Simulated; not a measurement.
Run report: SiH₃Cl, single-point calculation

System: SiH₃Cl.
Method: RKS B2PLYP (frozen core)/def2-TZVPP.

The geometry comes from this level: PBE0-D4/def2-TZVP.

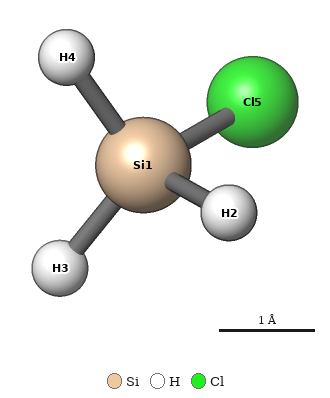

Figure 1. The structure as given in the input (ball-and-stick view, seen at a tilt; atoms are numbered from 1 in the order of the input). Bond lengths as drawn: Cl–Si 2.05 Å and H–Si 1.48 Å.

### The input
```yaml
crystal:
  periodic: [false, false, false]
  atoms:
    - {symbol: Si, position_ang: [-0.349069, 0.819110, 0.315039]}
    - {symbol: H, position_ang: [0.831123, 0.183293, 0.943967]}
    - {symbol: H, position_ang: [-0.067932, 1.140273, -1.102784]}
    - {symbol: H, position_ang: [-1.529936, -0.068096, 0.419081]}
    - {symbol: Cl, position_ang: [-0.756751, 2.567629, 1.311727]}
basis:
  gaussian: {orbitals: def2-TZVPP}
hamiltonian: {xc: {name: B2PLYP}}
```

Hardware: 2 threads of Arm Neoverse V2, 23 GiB of memory available, shared host.

Run as:
```bash
dft run in.yaml --threads 2 --pin off --events-out ev --progress --plain --max-ram 4352MiB
```

### Log
```
Functional definition: B2PLYP
  name "B2PLYP"
  cite "Grimme, J. Chem. Phys. 124, 034108 (2006) doi:10.1063/1.2148954"
  cite "Becke, Phys. Rev. A 38, 3098 (1988) doi:10.1103/PhysRevA.38.3098"
  cite "Lee, Yang & Parr, Phys. Rev. B 37, 785 (1988) doi:10.1103/PhysRevB.37.785"
  parameter a = 0.53
  parameter c = 0.27
  exchange = (1 - a)*b88_x + a*exact_x
  correlation = (1 - c)*lyp_c + c*(mp2_os + mp2_ss)
716 factors; integrals over basis functions are off by at most 7.5e-4 eV
mean field evaluation 1: about -20440.8124 eV, gradient 9.7e0 eV
mean field evaluation 2: about -20440.8892 eV, gradient 9.8e0 eV
mean field evaluation 4: about -20441.1362 eV, gradient 1.2e0 eV
mean field evaluation 8: about -20441.1400 eV, gradient 8.1e-3 eV
mean field evaluation 16: about -20441.1400 eV, gradient 2.1e-6 eV
mean field -20441.13995515 eV, -751.1980378493 hartree, gradient 2.0e-6 eV, S^2 0.000000; 0 other end points of the search recorded, 0 dependent functions left out
10 core orbitals not correlated: weight in the atoms' cores, before any rotation towards them, 1.000 or more for the frozen orbitals, at most 0.000 for the correlated occupied ones
reference -20441.14009794 eV, -751.1980430968 hartree; 7, 7 occupied and 109, 109 virtual orbitals, 716 factors
second order -10.62737075 eV of doubles, -0.00000000 eV of singles
Total energy: -20444.00948804 eV, -751.3034912381 hartree
```

### Results in brief

```tsv
quantity	value
outcome	converged
total energy	−20444.0095 eV
mean-field energy	−20441.1401 eV
SCF solution under orbital rotations	stable
wall time	1.5 s (CPU time 2.8 s)
peak memory	0.42 GiB
```
